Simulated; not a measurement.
**CH2BClF2: inputs that go wrong**

Aim: try 3 inputs for CH2BClF2 as typed, read how each ends, and find what has to change.

Program: an electronic-structure code, Gaussian basis. Level of theory: the settings change from run to run. These are calculated values, not measurements.

## Step 1: The relaxed structure

An earlier PBE0-D4 in a triple-zeta def2 set relaxation fixed the geometry.

SMILES `FBC(F)Cl`, 7 atoms, charge 0, spin multiplicity 1.

Atoms are counted from 1 here; the program's logs count them from 0.

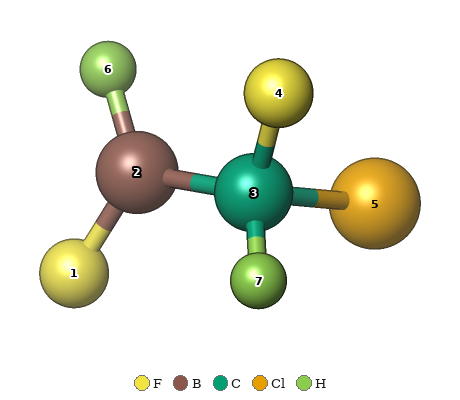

The structure; fluorine yellow, boron brown, carbon teal, chlorine amber, hydrogen green; atoms are numbered from 1 in the order of the file.

## Step 2: Attempt 1

in.yaml

```yaml
crystal:
  periodic: [false, false, false]
  atoms:
    - {symbol: F, position_ang: [-1.779984, 0.732739, -0.051289]}
    - {symbol: B, position_ang: [-0.568448, 0.556492, 0.433418]}
    - {symbol: C, position_ang: [0.330243, -0.577433, -0.197230]}
    - {symbol: F, position_ang: [1.255179, -1.101535, 0.644136]}
    - {symbol: Cl, position_ang: [1.145582, 0.442870, -1.438093]}
    - {symbol: H, position_ang: [-0.159411, 1.264922, 1.301953]}
    - {symbol: H, position_ang: [-0.161961, -1.386054, -0.738696]}
basis:
  gaussian: {orbitals: aug-cc-pVTZ}
total_charge: -1
magnetization: {spin_polarized: true, initial_magnetization: 1}
hamiltonian: {xc: {name: HF}}
correlation: {method: mp2, frozen_orbitals: {F: 9}}
accuracy: high
scf: {lower_state_search: light}
output: {forces: true}
```

Command:

```sh
$ dft run in.yaml --threads 2 --pin off --events-out ev --progress --plain --max-ram 4352MiB
```

The log of the run:

```text
Functional definition: HF
  name "HF"
  cite "Fock, Z. Phys. 61, 126 (1930) doi:10.1007/BF01340294"
  parent pbe
  exchange = exact_x
  correlation = 0
Error: "frozen_orbitals" has no count for B
```

Wall time 0.05 s (2 threads of Arm Neoverse V1, shared host).

Diagnosis: Refused before any calculation. Frozen orbitals are typed for one element alone, and the program wants a count for each. It also asks for charge -1 and multiplicity 2, another species or state than the molecule above. To mend it, leave frozen_orbitals out, or give every element a count that its core really has, and set charge and spin to those of the species named.

## Step 3: Attempt 2

in.yaml

```yaml
crystal:
  periodic: [true, true, true]
  atoms:
    - {symbol: F, position_ang: [-1.779984, 0.732739, -0.051289]}
    - {symbol: B, position_ang: [-0.568448, 0.556492, 0.433418]}
    - {symbol: C, position_ang: [0.330243, -0.577433, -0.197230]}
    - {symbol: F, position_ang: [1.255179, -1.101535, 0.644136]}
    - {symbol: Cl, position_ang: [1.145582, 0.442870, -1.438093]}
    - {symbol: H, position_ang: [-0.159411, 1.264922, 1.301953]}
    - {symbol: H, position_ang: [-0.161961, -1.386054, -0.738696]}
basis:
  gaussian: {orbitals: aug-pcseg-2}
total_charge: 1
magnetization: {spin_polarized: true, initial_magnetization: 1}
hamiltonian: {xc: {name: SVWN5}}
scf: {lower_state_search: full}
```

Same command.

The log of the run:

```text
Error: YAML parse error: error: line 2 column 3: crystal: missing field `lattice` (a structure is typed as `lattice` and `atoms`, a molecule's as `atoms` in Å alone, or read from a run's directory, `checkpoint`)
 --> <input>:2:3
  |
1 | crystal:
2 |   periodic: [true, true, true]
  |   ^ crystal: missing field `lattice` (a structure is typed as `lattice` and `atoms`, a molecule's as `atoms` in Å alone, or read from a run's directory, `checkpoint`)
3 |   atoms:
4 |     - {symbol: F, position_ang: [-1.779984, 0.732739, -0.051289]}
  |
```

It took 0.05 s on 2 threads of Arm Neoverse V1, shared host.

Diagnosis: Refused before any calculation. The molecule is marked periodic without a cell. It also asks for charge 1 and multiplicity 2, another species or state than the molecule above. Fix: set periodic to false, or give a lattice, and set charge and spin to those of the species named.

## Step 4: Attempt 3

in.yaml

```yaml
crystal:
  periodic: [false, false, false]
  atoms:
    - {symbol: F, position_ang: [-1.787439, 0.755163, -0.046783]}
    - {symbol: B, position_ang: [-0.593181, 0.540765, 0.465780]}
    - {symbol: C, position_ang: [0.361602, -0.594169, -0.223594]}
    - {symbol: F, position_ang: [1.261947, -1.140948, 0.603430]}
    - {symbol: Cl, position_ang: [1.152225, 0.434462, -1.479100]}
    - {symbol: H, position_ang: [-0.146662, 1.259029, 1.285176]}
    - {symbol: H, position_ang: [-0.158144, -1.386536, -0.727142]}
basis:
  gaussian: {orbitals: aug-pcseg-2, final_grid: {core_spheres: 5, valence_spheres: 4, degree: 11}}
hamiltonian: {xc: {name: wB97X-D}}
accuracy: high
```

The command is unchanged.

The log of the run:

```text
Error: YAML parse error: error: line 13 column 19: hamiltonian.xc: no functional is named "wB97X-D"; the names, which are not case-sensitive, are SVWN5, SPW92, PBE, PBE0, PBEsol, revPBE, revPBE0, RPBE, rPW86-PBE, HSE06, wPBEh, LC-wPBE, HISS, HF, BLYP, B3LYP, B3LYP5, BHLYP, CAM-B3LYP, r2SCAN, r2SCANh, r2SCAN0, r2SCAN50, B97, wB97, wB97X, wB97X-V, B97M-V, wB97M-V, B2PLYP, B2GP-PLYP, PBE0-DH, PBE-QIDH
  --> <input>:13:19
   |
11 | basis:
12 |   gaussian: {orbitals: aug-pcseg-2, final_grid: {core_spheres: 5, valence_spheres: …
13 | hamiltonian: {xc: {name: wB97X-D}}
   |                   ^ hamiltonian.xc: no functional is named "wB97X-D"; the names, which are not case-sensitive, are SVWN5, SPW92, PBE, PBE0, PBEsol, revPBE, revPBE0, RPBE, rPW86-PBE, HSE06, wPBEh, LC-wPBE, HISS, HF, BLYP, B3LYP, B3LYP5, BHLYP, CAM-B3LYP, r2SCAN, r2SCANh, r2SCAN0, r2SCAN50, B97, wB97, wB97X, wB97X-V, B97M-V, wB97M-V, B2PLYP, B2GP-PLYP, PBE0-DH, PBE-QIDH
14 | accuracy: high
   |
```

Run time: 0.05 s. Hardware: 2 threads of Arm Neoverse V1, shared host.

What is wrong: The program refused the input. The method's name isn't one that the program takes here. Its coordinates are also moved off the relaxed structure. Fix: name a functional that the program knows.

## Step 5: How the tries ended

| attempt | level | ended | cause | time |
| --- | --- | --- | --- | --- |
| 1 | MP2/aug-cc-pVTZ | refused | frozen orbitals are typed for one element alone, and the program wants a count for each | 0.05 s |
| 2 | SVWN5/aug-pcseg-2 | refused | the molecule is marked periodic without a cell | 0.05 s |
| 3 | wB97X-D/aug-pcseg-2 | refused | the method's name isn't one that the program takes here | 0.05 s |

In words: 3 refused. A refusal costs next to no computing time.
